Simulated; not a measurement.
# Charge state −1 of V_C-V_C in C (Fd-3m), part 2 of 2

How does the lattice of C (Fd-3m) respond to V_C-V_C at charge −1, and which states lie at the filling edge? The model is a cell of 128 host atoms with 2 C taken out.

Plane-wave PAW DFT, PBEsol; relaxation and single points of a defect supercell at fixed charge in a uniform background.

So far: The starting structure; Relaxation, PBEsol.

## 2. Relaxation, PBEsol (continued)

Level of this step: plane-wave PAW DFT, PBEsol; relaxation of all atoms of a defect supercell at fixed charge in a uniform background; PAW set soft_1.

The steps of the relaxation:

| step | energy less that of the first step (eV) | largest force component (eV/Å) |
| --- | --- | --- |
| 1 | 0.0000 | 3.8005 |
| 2 | -5.7422 | 1.9293 |
| 3 | -7.1065 | 0.2553 |
| 4 | -7.1185 | 0.2091 |
| 5 | -7.1204 | 0.1926 |
| 6 | -7.1284 | 0.0065 |
| 7 | -7.1284 | 0.0064 |

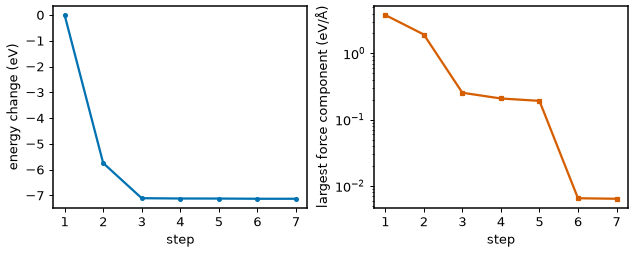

Energy and largest force along the relaxation.

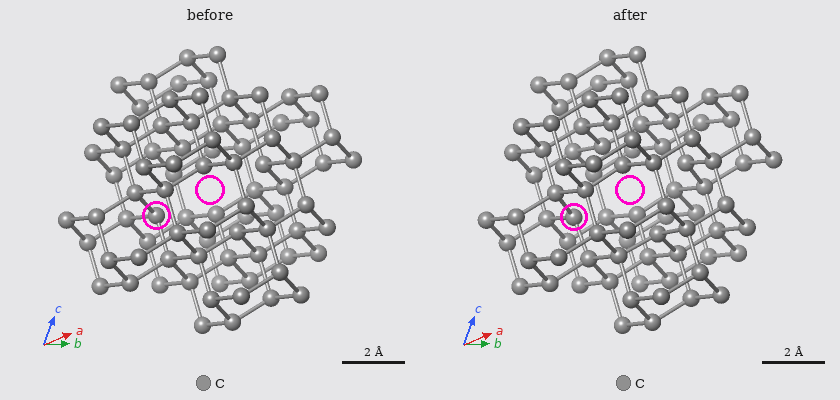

Before and after: the atoms that start within 5 Å of the centre. C53, which moves most, is ringed if it is among them. A ring with no atom in it marks the empty centre.

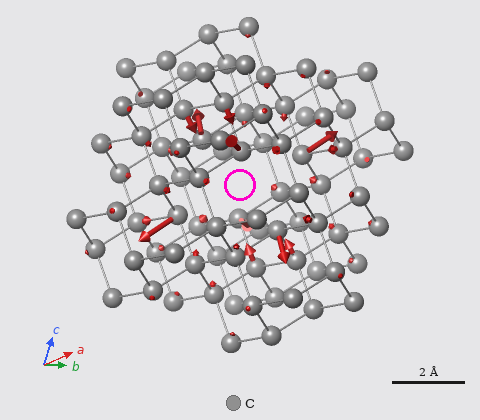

Displacements in the relaxation from the typed sites near the centre, exaggerated; the longest in the cell stands for 0.10 Å. A ring marks the centre wherever it is empty.

The atoms that moved most (Å, from the sites as typed, ahead of the random displacement):

| atom | dx | dy | dz | length |
| --- | --- | --- | --- | --- |
| C53 | -0.066 | -0.056 | -0.056 | 0.103 |
| C84 | 0.056 | 0.050 | 0.049 | 0.090 |
| C83 | -0.056 | -0.036 | 0.032 | 0.074 |
| C77 | -0.056 | 0.032 | -0.036 | 0.074 |
| C54 | 0.059 | 0.032 | -0.025 | 0.071 |
| C60 | 0.059 | -0.026 | 0.032 | 0.071 |
| C59 | -0.003 | 0.033 | -0.029 | 0.044 |
| C48 | -0.003 | -0.029 | 0.033 | 0.044 |

The largest force component ends at 0.0064 eV/Å, within the tolerance of 0.02 eV/Å. The energy fell by 7.13 eV, counted from the randomly displaced start.

The atoms nearest to the centre after the run:

| atom | distance (Å) |
| --- | --- |
| C60 | 2.002 |
| C54 | 2.002 |
| C83 | 2.005 |
| C77 | 2.006 |
| C84 | 2.018 |
| C53 | 2.028 |
| C59 | 2.585 |
| C48 | 2.586 |
| C89 | 2.591 |
| C78 | 2.592 |
| C91 | 2.613 |
| C85 | 2.614 |
| C52 | 2.614 |
| C46 | 2.614 |
| C82 | 2.616 |
| C76 | 2.616 |

## 3. Single point on the relaxed structure

Defect states can disperse in a cell of this size, so the energy is taken again at a 2×2×2 shifted mesh, on the relaxed structure. This run also reports how far each state near the gap is spread, and the spin density at the nuclei.

The sampling is now a 2×2×2 shifted mesh.

Contents of qm1_M1.point/input.yaml:

```yaml
crystal:
  checkpoint: "../qm1_M1.relax.run"
  host: checkpoint
total_charge: -1
basis:
  ecutwfc: 420
  xc_grid: 2
hamiltonian:
  xc: pbesol
  pseudopotentials: { kind: paw, paw: { folder: soft_1 }, xc_functional: pbe }
kpoints:
  mp_grid: { grid: [2, 2, 2], shift: [0.5, 0.5, 0.5] }
magnetization:
  spin_polarized: true
  initial_magnetization: 1
  spin_locking: { lock_magnetization: hard }
scf:
  occupations: { method: fermi_dirac, width: 0.01 }
  max_iter: 100
output:
  forces: true
  eigenvalues: true
  charged_corrections:
    epsilon: 5.87
    static_epsilon: 5.87
    defect_position: [0.40625, 0.53125, 0.53125]
  eigenstates: { localisation: true }
  populations: true
  efg: {}
checkpoint:
  read: "../qm1_M1.relax.run"
  write: "../qm1_M1.point.run"
  compress: false
  write_wavefunctions: false
  write_every: 100000
```

Command:

```sh
> dft run input.yaml --threads 4 --pin off --max-ram 15073MiB --backend cpu --events-out ev --progress --plain --runs-dir out
```

Numbers of over 12 decimals in the logs are rounded to 6 here.

Log:

```text
[...]
crystal.checkpoint: the structure is that of <dir>, a `relax` run, at its step 7: its result, under pbesol at a charge of -1 e; 126 atoms read, 0 with a starting moment; crystal.structure_sha256 for this input is
[...]
Crystal: 126 atoms, lattice volume = 718.100 Å³
Basis set: ecut = 420 eV, 14163 PW (Γ), exchange–correlation on 144×144×144 points (8 copies of the dense FFT grid, shifted against one another)
Bands: 379, of which v1, the nominal top of the filled ones, is band 253 counted from 1 (252 counted from 0)
Symmetry: 1 space group operations
[...]
k-points: 4 of 8 (time reversal used)
[...]
Stability of the state it starts from, as read at its close in the collinear treatment: not read negative (Ritz values of 1 − χ₀K, real part plus size of imaginary part, from 0.55 to 1.5, by its mixing steps under no symmetry); [...]
Starting moments: Σ|m| = 1 μB on 126 of 126 sites; this step starts from the density that it was given
[...]
SCF iter  14: F=-31056.265037 eV  HF=-31056.265037 eV  |F-HF|=4.22e-9  |Δ(HF+E_count)|=   1.06e-9  Δρ=4.32e-7 (↑4.13e-7 ↓4.32e-7)  dr2=5.30e-9  dr2_m=5.29e-10  M=1.000 μB ∫|m|=2.192 μB  ethr=3.59e-12  ⟨swp⟩=3.4  Hψ=5315  notcnv=0
SCF 1 converged in 14 iterations: F = -31056.265037 eV  dr2 = 5.30e-9
[...]
SCF converged after 14 iterations
[...]
Magnetization: 1.0000 μB (253.0000 up, 252.0000 down)
Absolute magnetization: 2.1950 μB (∫|ρ↑−ρ↓|, with the PAW one-centre terms)
[...]
Per-site moments (μB) at R_I (Å): [(-0.000274678, 0.634803), (0.000381598, 0.634579), (-0.000514362, 0.634711), [... 123 left out ...]
Free energy (F): -31056.265037 eV
[...]
Internal energy: -31056.264911 eV  (E = F + TS)
E sigma→0 (E₀):  -31056.264974 eV
Entropy (-TS):   -0.000125 eV (-0.001 meV/atom)
Fermi energy:    14.839652 (↑ 14.942079, ↓ 14.715825) eV
[...]
--- Forces (eV/Å), atoms counted from 1 ---
  atom   1  C      0.02769978     0.03492488     0.03632856
  atom   2  C     -0.02897160    -0.02827752    -0.02892081
  [... 45 atoms left out ...]
  atom  48  C      0.05803624     0.03356553    -0.03944332
  [... 4 atoms left out ...]
  atom  53  C      0.09805830     0.08210891     0.07843298
  atom  54  C     -0.13682658    -0.03288074     0.16468494
  [... 4 atoms left out ...]
  atom  59  C      0.05765939    -0.04135806     0.03585622
  atom  60  C     -0.13367301     0.16637474    -0.03312931
  [... 16 atoms left out ...]
  atom  77  C      0.23346169    -0.12963004     0.01655689
  atom  78  C     -0.13006237     0.07731707    -0.05029661
  [... 4 atoms left out ...]
  atom  83  C      0.23332292     0.01815367    -0.12900002
  atom  84  C     -0.15688886    -0.12402737    -0.12020281
  [... 4 atoms left out ...]
  atom  89  C     -0.12590152    -0.04810545     0.07563641
  [... 37 atoms left out ...]
  max |Σ_I F_I| component: 1.09e-5 eV/Å
--- PAW observables at the nuclei: V_zz in 10²¹ V/m², potentials from the cell's mean, atoms counted from 1 ---
  [... 94 lines on atoms farther from the defect left out ...]
  atom  48  C  V_zz =    +0.661500   η = 0.3256   by run symmetry: allowed
            electrostatic potential = -418.965440 V   contact ρ = 860.098841 e/Å³   contact ρ_s (e/Å³): all electrons +0.062674, valence +0.066326
  [... 8 lines on atoms farther from the defect left out ...]
  atom  53  C  V_zz =    -0.674862   η = 0.0845   by run symmetry: allowed
[...]
atom  54  C  V_zz =    +0.638613   η = 0.2002   by run symmetry: allowed
[...]
atom  59  C  V_zz =    +0.662227   η = 0.3241   by run symmetry: allowed
[...]
atom  60  C  V_zz =    +0.643497   η = 0.1995   by run symmetry: allowed
[...]
atom  77  C  V_zz =    -0.333793   η = 0.3992   by run symmetry: allowed
[...]
atom  78  C  V_zz =    +0.621844   η = 0.7522   by run symmetry: allowed
[...]
atom  83  C  V_zz =    -0.335341   η = 0.3991   by run symmetry: allowed
[...]
atom  84  C  V_zz =    -0.841414   η = 0.0314   by run symmetry: allowed
[...]
atom  89  C  V_zz =    +0.620563   η = 0.7557   by run symmetry: allowed
[...]
--- Charged-cell corrections in eV (Makov–Payne, q = -1.000 e, ε = 5.870) ---
[...]
E_corr1          = +0.395605  (monopole, q²α_M/2εL)
[...]
--- Band table (eV; the first three rows and the last of 8) ---
[...]
[... further k-points left out ...]
--- Löwdin populations: 126 sites ---
  site symbol       q [e]    m [muB]
     0      C      3.9919    -0.0005
     1      C      3.9919     0.0007
  [... 45 atoms left out ...]
    47      C      3.9790     0.0035
  [... 4 atoms left out ...]
    52      C      4.0884    -0.4320
    53      C      4.0611     0.0730
  [... 4 atoms left out ...]
    58      C      3.9791     0.0034
    59      C      4.0608     0.0752
  [... 16 atoms left out ...]
    76      C      4.0791     0.3457
    77      C      3.9791    -0.0074
  [... 4 atoms left out ...]
    82      C      4.0792     0.3462
    83      C      4.0996     0.4202
  [... 4 atoms left out ...]
    88      C      3.9791    -0.0074
  [... 37 atoms left out ...]
  spilling = 0.003523 (of n_electrons = 505.000000)
```

Elapsed: 4.3 min, on 4 threads of Arm Neoverse V2, shared host; peak memory 5.4 GiB.

Under PBEsol at a 2×2×2 shifted mesh the largest force component on this structure is 0.23 eV/Å, so it isn't at rest in these settings.

From eigenstates.tsv, first k-point; energies on the run's zero. The participation number counts the atoms that a state is spread over, of 126; bands count from 0.

| spin | band | energy (eV) | occupation | participation | largest share on | share |
| --- | --- | --- | --- | --- | --- | --- |
| down | 246 | 11.994 | 1.00 | 42.1 | C53 | 0.08 |
| down | 247 | 12.203 | 1.00 | 110.6 | C84 | 0.02 |
| down | 248 | 12.690 | 1.00 | 114.9 | C93 | 0.01 |
| down | 249 | 12.745 | 1.00 | 23.3 | C77 | 0.11 |
| down | 250 | 12.944 | 1.00 | 69.9 | C84 | 0.05 |
| down | 251 | 14.566 | 1.00 | 7.0 | C53 | 0.34 |
| down | 252 | 14.958 | 0.00 | 9.1 | C60 | 0.21 |
| down | 253 | 15.660 | 0.00 | 6.4 | C84 | 0.37 |
| down | 254 | 15.969 | 0.00 | 8.5 | C77 | 0.22 |
| down | 255 | 17.774 | 0.00 | 109.1 | C13 | 0.01 |
| down | 256 | 17.805 | 0.00 | 110.7 | C20 | 0.01 |
| up | 247 | 12.183 | 1.00 | 105.2 | C53 | 0.02 |
| up | 248 | 12.475 | 1.00 | 20.6 | C60 | 0.12 |
| up | 249 | 12.661 | 1.00 | 112.8 | C77 | 0.01 |
| up | 250 | 12.899 | 1.00 | 120.2 | C53 | 0.02 |
| up | 251 | 14.535 | 1.00 | 7.0 | C84 | 0.35 |
| up | 252 | 14.560 | 1.00 | 10.7 | C77 | 0.17 |
| up | 253 | 15.457 | 0.00 | 10.0 | C60 | 0.18 |
| up | 254 | 15.467 | 0.00 | 6.2 | C53 | 0.38 |
| up | 255 | 17.769 | 0.00 | 108.8 | C4 | 0.01 |
| up | 256 | 17.797 | 0.00 | 111.2 | C116 | 0.01 |
| up | 257 | 17.800 | 0.00 | 119.5 | C94 | 0.01 |

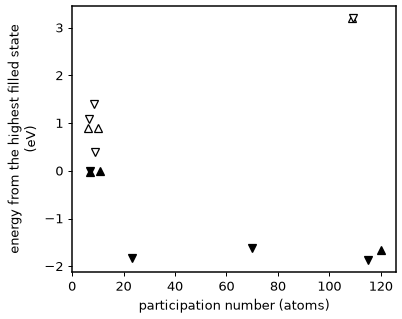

States next to the filling edge at the first k-point: energy against spread. Filled marks are occupied, open marks empty; triangles up and down are the spins.

Valence electrons by atom (Löwdin), nearest atoms first, with the excess over far atoms of the same element, which can also hold differences between inequivalent host sites (the log counts sites from 0):

| atom | distance from the centre (Å) | electrons | excess |
| --- | --- | --- | --- |
| C60 | 2.00 | 4.061 | 0.069 |
| C54 | 2.00 | 4.061 | 0.069 |
| C83 | 2.00 | 4.079 | 0.087 |
| C77 | 2.01 | 4.079 | 0.087 |
| C84 | 2.02 | 4.100 | 0.108 |
| C53 | 2.03 | 4.088 | 0.096 |
| C59 | 2.58 | 3.979 | -0.013 |
| C48 | 2.59 | 3.979 | -0.013 |

The largest moments in the atoms' spheres: C53 -0.19, C84 0.19, C83 0.15, C77 0.15, C60 0.03, C54 0.03 μB.

Contact couplings A = (2/3) μ0 ge μB gN μN ρs / (2S h), for each element's most abundant magnetic isotope:

| atom | isotope | distance from the centre (Å) | contact spin density (e/Å³) | A (MHz) |
| --- | --- | --- | --- | --- |
| C84 | 13C | 2.02 | 1.01 | 167.9 |
| C83 | 13C | 2.00 | 0.922 | 153.6 |
| C77 | 13C | 2.01 | 0.922 | 153.5 |
| C53 | 13C | 2.03 | -0.898 | -149.6 |
| C60 | 13C | 2.00 | 0.137 | 22.8 |
| C92 | 13C | 4.05 | 0.133 | 22.2 |
| C86 | 13C | 4.05 | 0.133 | 22.2 |
| C54 | 13C | 2.00 | 0.131 | 21.9 |
| C51 | 13C | 4.05 | -0.127 | -21.1 |
| C45 | 13C | 4.05 | -0.127 | -21.1 |

From the caveats of place-levels on the PBEsol run of this state at a 2×2×2 shifted mesh, each cut to its opening words:

- charge −1 (1 μB): it parts from the run at its places by a charge that spreads by about 1.6 Å along one vector (1.4 Å or more is wide), by its potential at epsilon 5.87, taken [...]
- charge −1 (1 μB): its moments are held at its close (magnetization.spin_locking), by a field of 0.043 eV a Bohr magneton, and its energy and levels are of the state that this [...]

## 4. Results

| Quantity | Value |
| --- | --- |
| charge | −1 |
| total moment | 1.00 μB, locked in the input |
| energy gained in the first finished relaxation of this state as set up | 7.13 eV, from the randomly displaced start |
| largest displacement from the ideal sites | 0.10 Å |
| atoms nearest to the centre | C 2.00, C 2.00, C 2.00, C 2.01, C 2.02, C 2.03 Å |
| correction by place-levels, image charge and alignment (PBEsol) | 0.71 eV |
| states at the filling edge | highest filled above lowest empty |

In words: At charge −1 the cell relaxes by 7.13 eV from its start (a figure that depends in part on that start) in its first finished relaxation; after the last one (PBEsol) atoms stand up to 0.10 Å from the ideal sites. place-levels (PBEsol) holds charge −1 at 1 μB, and puts (0/−1) at 1.83 eV and (−1/−2) at 2.98 eV above the valence top, with a gap of 4.02 eV. The energy fell by 7.128 eV from the randomly displaced start; against the sites as typed, C53 ends farthest off, by 0.10 Å. Against a neutral run at the same places, place-levels reads the difference in charge as wide (1.55 Å where it is widest against the cell, wide from 1.42 Å); the carrier so read can be that of either run. Under PBEsol at a 2×2×2 shifted mesh, the highest filled level lies above the lowest empty one, over k-points or spin channels, under a smearing of 0.01 eV. Keep in mind: PBEsol makes the gap too small and tends to spread out bound carriers; force components of up to 0.23 eV/Å remain in a run at the final settings.

[Logs are printed without paths, hosts, clocks, repeated set-up lines and the standing remarks that a program may print on its own settings, such as how far it seeks lower states.]

[Hosts, paths, dates, database ids (printed as entryN), source tags and the programs' standing remarks are cut or masked in the printed files.]

[A defect's name tells the site on which it was built; relaxed atoms can leave that site.]

[For some hosts the program warned that the k-mesh of the response run may be too coarse for force constants and the static dielectric constant; such warnings are not shown here.]
